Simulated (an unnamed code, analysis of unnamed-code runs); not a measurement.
# BN (F-43m): the host for defect calculations, part 2 of 2

Before any defect goes in: BN (F-43m) at rest, and how it screens a charge.

unnamed code; plane-wave PAW DFT, r2SCAN; relaxation of the host's cell and atoms (the session's first sound run).

So far, mean electronic dielectric tensor: step 3 (dielectric tensors of the host) 4.63.

## 5. Self-consistent run

This step: plane-wave PAW DFT, r2SCAN; single point of the defect-free supercell, a test of its k-points (unnamed code).

System of this step: BN (F-43m). The cell holds 216 atoms: 108 B and 108 N. Its edges and angles: a = 10.829 Å, b = 10.829 Å, c = 10.829 Å, α = 90.0°, β = 90.0°, γ = 90.0°.

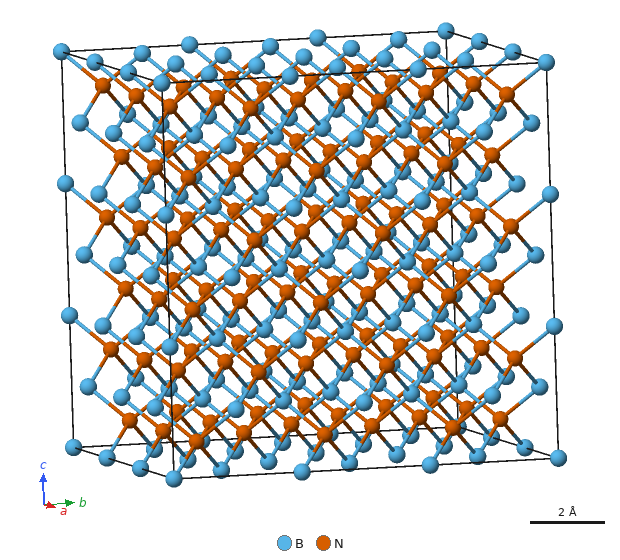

The cell of this step (boron blue, nitrogen orange). Bonds to atoms that aren't drawn are left out. Some periodic images of atoms are drawn too.

pristine.sampling/input.yaml reads:

```yaml
crystal:
  lattice:
    - [10.8292289705, 0.0, 0.0]
    - [0.0, 0.0, -10.8292289705]
    - [0.0, 10.8292289705, 0.0]
  atoms:
    - { symbol: B, position: [0.0, 0.0, 0.0] }
    - { symbol: B, position: [0.0, 0.1666666667, 0.1666666667] }
    - { symbol: B, position: [0.1666666667, 0.0, 0.1666666667] }
    - { symbol: B, position: [0.1666666667, 0.1666666667, 0.0] }
    - { symbol: "N", position: [0.0833333333, 0.0833333333, 0.25] }
    - { symbol: "N", position: [0.0833333333, 0.25, 0.0833333333] }
    - { symbol: "N", position: [0.25, 0.0833333333, 0.0833333333] }
    - { symbol: "N", position: [0.25, 0.25, 0.25] }
    - { symbol: B, position: [0.0, 0.0, 0.3333333333] }
    - { symbol: B, position: [0.0, 0.1666666667, 0.5] }
    - { symbol: B, position: [0.1666666667, 0.0, 0.5] }
    - { symbol: B, position: [0.1666666667, 0.1666666667, 0.3333333333] }
    - { symbol: "N", position: [0.0833333333, 0.0833333333, 0.5833333333] }
    - { symbol: "N", position: [0.0833333333, 0.25, 0.4166666667] }
    - { symbol: "N", position: [0.25, 0.0833333333, 0.4166666667] }
    - { symbol: "N", position: [0.25, 0.25, 0.5833333333] }
    - { symbol: B, position: [0.0, 0.0, 0.6666666667] }
    - { symbol: B, position: [0.0, 0.1666666667, 0.8333333333] }
    - { symbol: B, position: [0.1666666667, 0.0, 0.8333333333] }
    - { symbol: B, position: [0.1666666667, 0.1666666667, 0.6666666667] }
    - { symbol: "N", position: [0.0833333333, 0.0833333333, 0.9166666667] }
    - { symbol: "N", position: [0.0833333333, 0.25, 0.75] }
    - { symbol: "N", position: [0.25, 0.0833333333, 0.75] }
    - { symbol: "N", position: [0.25, 0.25, 0.9166666667] }
    - { symbol: B, position: [0.0, 0.3333333333, 0.0] }
    - { symbol: B, position: [0.0, 0.5, 0.1666666667] }
    - { symbol: B, position: [0.1666666667, 0.3333333333, 0.1666666667] }
    - { symbol: B, position: [0.1666666667, 0.5, 0.0] }
    - { symbol: "N", position: [0.0833333333, 0.4166666667, 0.25] }
    - { symbol: "N", position: [0.0833333333, 0.5833333333, 0.0833333333] }
    - { symbol: "N", position: [0.25, 0.4166666667, 0.0833333333] }
    - { symbol: "N", position: [0.25, 0.5833333333, 0.25] }
    - { symbol: B, position: [0.0, 0.3333333333, 0.3333333333] }
    - { symbol: B, position: [0.0, 0.5, 0.5] }
    - { symbol: B, position: [0.1666666667, 0.3333333333, 0.5] }
    - { symbol: B, position: [0.1666666667, 0.5, 0.3333333333] }
    - { symbol: "N", position: [0.0833333333, 0.4166666667, 0.5833333333] }
    - { symbol: "N", position: [0.0833333333, 0.5833333333, 0.4166666667] }
    - { symbol: "N", position: [0.25, 0.4166666667, 0.4166666667] }
    - { symbol: "N", position: [0.25, 0.5833333333, 0.5833333333] }
    - { symbol: B, position: [0.0, 0.3333333333, 0.6666666667] }
    - { symbol: B, position: [0.0, 0.5, 0.8333333333] }
    - { symbol: B, position: [0.1666666667, 0.3333333333, 0.8333333333] }
    - { symbol: B, position: [0.1666666667, 0.5, 0.6666666667] }
    - { symbol: "N", position: [0.0833333333, 0.4166666667, 0.9166666667] }
    - { symbol: "N", position: [0.0833333333, 0.5833333333, 0.75] }
    - { symbol: "N", position: [0.25, 0.4166666667, 0.75] }
    - { symbol: "N", position: [0.25, 0.5833333333, 0.9166666667] }
    - { symbol: B, position: [0.0, 0.6666666667, 0.0] }
    - { symbol: B, position: [0.0, 0.8333333333, 0.1666666667] }
    - { symbol: B, position: [0.1666666667, 0.6666666667, 0.1666666667] }
    - { symbol: B, position: [0.1666666667, 0.8333333333, 0.0] }
    - { symbol: "N", position: [0.0833333333, 0.75, 0.25] }
    - { symbol: "N", position: [0.0833333333, 0.9166666667, 0.0833333333] }
    - { symbol: "N", position: [0.25, 0.75, 0.0833333333] }
    - { symbol: "N", position: [0.25, 0.9166666667, 0.25] }
    - { symbol: B, position: [0.0, 0.6666666667, 0.3333333333] }
    - { symbol: B, position: [0.0, 0.8333333333, 0.5] }
    - { symbol: B, position: [0.1666666667, 0.6666666667, 0.5] }
    - { symbol: B, position: [0.1666666667, 0.8333333333, 0.3333333333] }
    - { symbol: "N", position: [0.0833333333, 0.75, 0.5833333333] }
    - { symbol: "N", position: [0.0833333333, 0.9166666667, 0.4166666667] }
    - { symbol: "N", position: [0.25, 0.75, 0.4166666667] }
    - { symbol: "N", position: [0.25, 0.9166666667, 0.5833333333] }
    - { symbol: B, position: [0.0, 0.6666666667, 0.6666666667] }
    - { symbol: B, position: [0.0, 0.8333333333, 0.8333333333] }
    - { symbol: B, position: [0.1666666667, 0.6666666667, 0.8333333333] }
    - { symbol: B, position: [0.1666666667, 0.8333333333, 0.6666666667] }
    - { symbol: "N", position: [0.0833333333, 0.75, 0.9166666667] }
    - { symbol: "N", position: [0.0833333333, 0.9166666667, 0.75] }
    - { symbol: "N", position: [0.25, 0.75, 0.75] }
    - { symbol: "N", position: [0.25, 0.9166666667, 0.9166666667] }
    - { symbol: B, position: [0.3333333333, 0.0, 0.0] }
    - { symbol: B, position: [0.3333333333, 0.1666666667, 0.1666666667] }
    - { symbol: B, position: [0.5, 0.0, 0.1666666667] }
    - { symbol: B, position: [0.5, 0.1666666667, 0.0] }
    - { symbol: "N", position: [0.4166666667, 0.0833333333, 0.25] }
    - { symbol: "N", position: [0.4166666667, 0.25, 0.0833333333] }
    - { symbol: "N", position: [0.5833333333, 0.0833333333, 0.0833333333] }
    - { symbol: "N", position: [0.5833333333, 0.25, 0.25] }
    - { symbol: B, position: [0.3333333333, 0.0, 0.3333333333] }
    - { symbol: B, position: [0.3333333333, 0.1666666667, 0.5] }
    - { symbol: B, position: [0.5, 0.0, 0.5] }
    - { symbol: B, position: [0.5, 0.1666666667, 0.3333333333] }
    - { symbol: "N", position: [0.4166666667, 0.0833333333, 0.5833333333] }
    - { symbol: "N", position: [0.4166666667, 0.25, 0.4166666667] }
    - { symbol: "N", position: [0.5833333333, 0.0833333333, 0.4166666667] }
    - { symbol: "N", position: [0.5833333333, 0.25, 0.5833333333] }
    - { symbol: B, position: [0.3333333333, 0.0, 0.6666666667] }
    - { symbol: B, position: [0.3333333333, 0.1666666667, 0.8333333333] }
    - { symbol: B, position: [0.5, 0.0, 0.8333333333] }
    - { symbol: B, position: [0.5, 0.1666666667, 0.6666666667] }
    - { symbol: "N", position: [0.4166666667, 0.0833333333, 0.9166666667] }
    - { symbol: "N", position: [0.4166666667, 0.25, 0.75] }
    - { symbol: "N", position: [0.5833333333, 0.0833333333, 0.75] }
    - { symbol: "N", position: [0.5833333333, 0.25, 0.9166666667] }
    - { symbol: B, position: [0.3333333333, 0.3333333333, 0.0] }
    - { symbol: B, position: [0.3333333333, 0.5, 0.1666666667] }
    - { symbol: B, position: [0.5, 0.3333333333, 0.1666666667] }
    - { symbol: B, position: [0.5, 0.5, 0.0] }
    - { symbol: "N", position: [0.4166666667, 0.4166666667, 0.25] }
    - { symbol: "N", position: [0.4166666667, 0.5833333333, 0.0833333333] }
    - { symbol: "N", position: [0.5833333333, 0.4166666667, 0.0833333333] }
    - { symbol: "N", position: [0.5833333333, 0.5833333333, 0.25] }
    - { symbol: B, position: [0.3333333333, 0.3333333333, 0.3333333333] }
    - { symbol: B, position: [0.3333333333, 0.5, 0.5] }
    - { symbol: B, position: [0.5, 0.3333333333, 0.5] }
    - { symbol: B, position: [0.5, 0.5, 0.3333333333] }
    - { symbol: "N", position: [0.4166666667, 0.4166666667, 0.5833333333] }
    - { symbol: "N", position: [0.4166666667, 0.5833333333, 0.4166666667] }
    - { symbol: "N", position: [0.5833333333, 0.4166666667, 0.4166666667] }
    - { symbol: "N", position: [0.5833333333, 0.5833333333, 0.5833333333] }
    - { symbol: B, position: [0.3333333333, 0.3333333333, 0.6666666667] }
    - { symbol: B, position: [0.3333333333, 0.5, 0.8333333333] }
    - { symbol: B, position: [0.5, 0.3333333333, 0.8333333333] }
    - { symbol: B, position: [0.5, 0.5, 0.6666666667] }
    - { symbol: "N", position: [0.4166666667, 0.4166666667, 0.9166666667] }
    - { symbol: "N", position: [0.4166666667, 0.5833333333, 0.75] }
    - { symbol: "N", position: [0.5833333333, 0.4166666667, 0.75] }
    - { symbol: "N", position: [0.5833333333, 0.5833333333, 0.9166666667] }
    - { symbol: B, position: [0.3333333333, 0.6666666667, 0.0] }
    - { symbol: B, position: [0.3333333333, 0.8333333333, 0.1666666667] }
    - { symbol: B, position: [0.5, 0.6666666667, 0.1666666667] }
    - { symbol: B, position: [0.5, 0.8333333333, 0.0] }
    - { symbol: "N", position: [0.4166666667, 0.75, 0.25] }
    - { symbol: "N", position: [0.4166666667, 0.9166666667, 0.0833333333] }
    - { symbol: "N", position: [0.5833333333, 0.75, 0.0833333333] }
    - { symbol: "N", position: [0.5833333333, 0.9166666667, 0.25] }
    - { symbol: B, position: [0.3333333333, 0.6666666667, 0.3333333333] }
    - { symbol: B, position: [0.3333333333, 0.8333333333, 0.5] }
    - { symbol: B, position: [0.5, 0.6666666667, 0.5] }
    - { symbol: B, position: [0.5, 0.8333333333, 0.3333333333] }
    - { symbol: "N", position: [0.4166666667, 0.75, 0.5833333333] }
    - { symbol: "N", position: [0.4166666667, 0.9166666667, 0.4166666667] }
    - { symbol: "N", position: [0.5833333333, 0.75, 0.4166666667] }
    - { symbol: "N", position: [0.5833333333, 0.9166666667, 0.5833333333] }
    - { symbol: B, position: [0.3333333333, 0.6666666667, 0.6666666667] }
    - { symbol: B, position: [0.3333333333, 0.8333333333, 0.8333333333] }
    - { symbol: B, position: [0.5, 0.6666666667, 0.8333333333] }
    - { symbol: B, position: [0.5, 0.8333333333, 0.6666666667] }
    - { symbol: "N", position: [0.4166666667, 0.75, 0.9166666667] }
    - { symbol: "N", position: [0.4166666667, 0.9166666667, 0.75] }
    - { symbol: "N", position: [0.5833333333, 0.75, 0.75] }
    - { symbol: "N", position: [0.5833333333, 0.9166666667, 0.9166666667] }
    - { symbol: B, position: [0.6666666667, 0.0, 0.0] }
    - { symbol: B, position: [0.6666666667, 0.1666666667, 0.1666666667] }
    - { symbol: B, position: [0.8333333333, 0.0, 0.1666666667] }
    - { symbol: B, position: [0.8333333333, 0.1666666667, 0.0] }
    - { symbol: "N", position: [0.75, 0.0833333333, 0.25] }
    - { symbol: "N", position: [0.75, 0.25, 0.0833333333] }
    - { symbol: "N", position: [0.9166666667, 0.0833333333, 0.0833333333] }
    - { symbol: "N", position: [0.9166666667, 0.25, 0.25] }
    - { symbol: B, position: [0.6666666667, 0.0, 0.3333333333] }
    - { symbol: B, position: [0.6666666667, 0.1666666667, 0.5] }
    - { symbol: B, position: [0.8333333333, 0.0, 0.5] }
    - { symbol: B, position: [0.8333333333, 0.1666666667, 0.3333333333] }
    - { symbol: "N", position: [0.75, 0.0833333333, 0.5833333333] }
    - { symbol: "N", position: [0.75, 0.25, 0.4166666667] }
    - { symbol: "N", position: [0.9166666667, 0.0833333333, 0.4166666667] }
    - { symbol: "N", position: [0.9166666667, 0.25, 0.5833333333] }
    - { symbol: B, position: [0.6666666667, 0.0, 0.6666666667] }
    - { symbol: B, position: [0.6666666667, 0.1666666667, 0.8333333333] }
    - { symbol: B, position: [0.8333333333, 0.0, 0.8333333333] }
    - { symbol: B, position: [0.8333333333, 0.1666666667, 0.6666666667] }
    - { symbol: "N", position: [0.75, 0.0833333333, 0.9166666667] }
    - { symbol: "N", position: [0.75, 0.25, 0.75] }
    - { symbol: "N", position: [0.9166666667, 0.0833333333, 0.75] }
    - { symbol: "N", position: [0.9166666667, 0.25, 0.9166666667] }
    - { symbol: B, position: [0.6666666667, 0.3333333333, 0.0] }
    - { symbol: B, position: [0.6666666667, 0.5, 0.1666666667] }
    - { symbol: B, position: [0.8333333333, 0.3333333333, 0.1666666667] }
    - { symbol: B, position: [0.8333333333, 0.5, 0.0] }
    - { symbol: "N", position: [0.75, 0.4166666667, 0.25] }
    - { symbol: "N", position: [0.75, 0.5833333333, 0.0833333333] }
    - { symbol: "N", position: [0.9166666667, 0.4166666667, 0.0833333333] }
    - { symbol: "N", position: [0.9166666667, 0.5833333333, 0.25] }
    - { symbol: B, position: [0.6666666667, 0.3333333333, 0.3333333333] }
    - { symbol: B, position: [0.6666666667, 0.5, 0.5] }
    - { symbol: B, position: [0.8333333333, 0.3333333333, 0.5] }
    - { symbol: B, position: [0.8333333333, 0.5, 0.3333333333] }
    - { symbol: "N", position: [0.75, 0.4166666667, 0.5833333333] }
    - { symbol: "N", position: [0.75, 0.5833333333, 0.4166666667] }
    - { symbol: "N", position: [0.9166666667, 0.4166666667, 0.4166666667] }
    - { symbol: "N", position: [0.9166666667, 0.5833333333, 0.5833333333] }
    - { symbol: B, position: [0.6666666667, 0.3333333333, 0.6666666667] }
    - { symbol: B, position: [0.6666666667, 0.5, 0.8333333333] }
    - { symbol: B, position: [0.8333333333, 0.3333333333, 0.8333333333] }
    - { symbol: B, position: [0.8333333333, 0.5, 0.6666666667] }
    - { symbol: "N", position: [0.75, 0.4166666667, 0.9166666667] }
    - { symbol: "N", position: [0.75, 0.5833333333, 0.75] }
    - { symbol: "N", position: [0.9166666667, 0.4166666667, 0.75] }
    - { symbol: "N", position: [0.9166666667, 0.5833333333, 0.9166666667] }
    - { symbol: B, position: [0.6666666667, 0.6666666667, 0.0] }
    - { symbol: B, position: [0.6666666667, 0.8333333333, 0.1666666667] }
    - { symbol: B, position: [0.8333333333, 0.6666666667, 0.1666666667] }
    - { symbol: B, position: [0.8333333333, 0.8333333333, 0.0] }
    - { symbol: "N", position: [0.75, 0.75, 0.25] }
    - { symbol: "N", position: [0.75, 0.9166666667, 0.0833333333] }
    - { symbol: "N", position: [0.9166666667, 0.75, 0.0833333333] }
    - { symbol: "N", position: [0.9166666667, 0.9166666667, 0.25] }
    - { symbol: B, position: [0.6666666667, 0.6666666667, 0.3333333333] }
    - { symbol: B, position: [0.6666666667, 0.8333333333, 0.5] }
    - { symbol: B, position: [0.8333333333, 0.6666666667, 0.5] }
    - { symbol: B, position: [0.8333333333, 0.8333333333, 0.3333333333] }
    - { symbol: "N", position: [0.75, 0.75, 0.5833333333] }
    - { symbol: "N", position: [0.75, 0.9166666667, 0.4166666667] }
    - { symbol: "N", position: [0.9166666667, 0.75, 0.4166666667] }
    - { symbol: "N", position: [0.9166666667, 0.9166666667, 0.5833333333] }
    - { symbol: B, position: [0.6666666667, 0.6666666667, 0.6666666667] }
    - { symbol: B, position: [0.6666666667, 0.8333333333, 0.8333333333] }
    - { symbol: B, position: [0.8333333333, 0.6666666667, 0.8333333333] }
    - { symbol: B, position: [0.8333333333, 0.8333333333, 0.6666666667] }
    - { symbol: "N", position: [0.75, 0.75, 0.9166666667] }
    - { symbol: "N", position: [0.75, 0.9166666667, 0.75] }
    - { symbol: "N", position: [0.9166666667, 0.75, 0.75] }
    - { symbol: "N", position: [0.9166666667, 0.9166666667, 0.9166666667] }
basis:
  ecutwfc: 500
  xc_grid: 2
hamiltonian:
  xc: r2scan
kpoints:
  mp_grid: { grid: [1, 1, 1] }
scf:
  occupations: { method: fermi_dirac, width: 0.01 }
  max_iter: 80
```

Started as:

```console
$ dft run input.yaml --threads 12 --pin off --max-ram 56524MiB --backend cuda --events-out ev --progress --plain --runs-dir out
```

The program printed:

```text
[...]
Crystal: 216 atoms, lattice volume = 1269.968 Å³
Basis set: ecut = 500 eV, 32231 PW (Γ), exchange–correlation on 160×160×160 points (8 copies of the dense FFT grid, shifted against one another)
Bands: 648, of which v1, the nominal top of the filled ones, is band 432 counted from 1 (431 counted from 0)
[...]
k-points: 1
[...]
SCF iter   2: F=—  HF=-58752.208533 eV  |F-HF|=—  |Δ(HF+E_count)|=    1.00e1  Δρ=7.82e-3  dr2=4.48e-1  dr2_τ=1.64e-2  ethr=1.63e-4  ⟨swp⟩=3.0  Hψ=1196  notcnv=0  defer=207
[...]
automatic band count: iteration 3 solves 500 bands in place of 648: the levels show a gap, and the empty bands left out lie too high to hold charge; the band table lists the bands solved (type scf.n_e [...]
[...]
SCF iter   6: F=—  HF=-58752.200667 eV  |F-HF|=—  |Δ(HF+E_count)|=   4.07e-4  Δρ=1.04e-5  dr2=1.00e-6  dr2_τ=3.06e-8  ethr=4.02e-9  ⟨swp⟩=3.0  Hψ=873  notcnv=0  defer=59
SCF iter   7: F=-58752.200668 eV  HF=-58752.200668 eV  |F-HF|=2.47e-10  |Δ(HF+E_count)|=   3.99e-7  Δρ=1.29e-6  dr2=1.49e-8  dr2_τ=1.81e-9  ethr=1.16e-10  ⟨swp⟩=2.0  Hψ=936  notcnv=0
SCF 1 converged in 7 iterations: F = -58752.200668 eV  dr2 = 1.49e-8
[...]
SCF converged after 7 iterations
Free energy (F): -58752.200668 eV
[...]
Fermi energy:    13.582952 eV
[...]
```

Elapsed: 2.3 s, on 1 × NVIDIA GB200 with 12 threads of Arm Neoverse V2, shared host; peak memory 1.3 GiB.

Numbers from this step:

| Item | Value |
| --- | --- |
| energy over dense mesh | 0.002463 eV/atom |

## 6. Results

```yaml
primitive_cell_vectors_lengths: 2.552, 2.552, 2.552 Å
electronic_dielectric_constant: 4.63
static_dielectric_constant: 6.92
gap_on_the_k_mesh_of_the_response_run_pbesol: 4.40 eV
energy_an_atom_at_the_zone_centre_alone_less_that_on_the_dense_mesh: 0.002 eV
```

**Reading.** The k-mesh can miss the band edges, so this gap is an upper bound at this level. All at zero temperature.

[Logs are printed without paths, hosts, clocks, repeated set-up lines and the standing remarks that a program may print on its own settings, such as how far it seeks lower states.]

[Hosts, paths, dates, database ids (printed as entryN), source tags and the programs' standing remarks are cut or masked in the printed files.]

[Runs of the host that timed out are not shown.]

[For some hosts the program warned that the k-mesh of the response run may be too coarse for force constants and the static dielectric constant; such warnings are not always shown.]
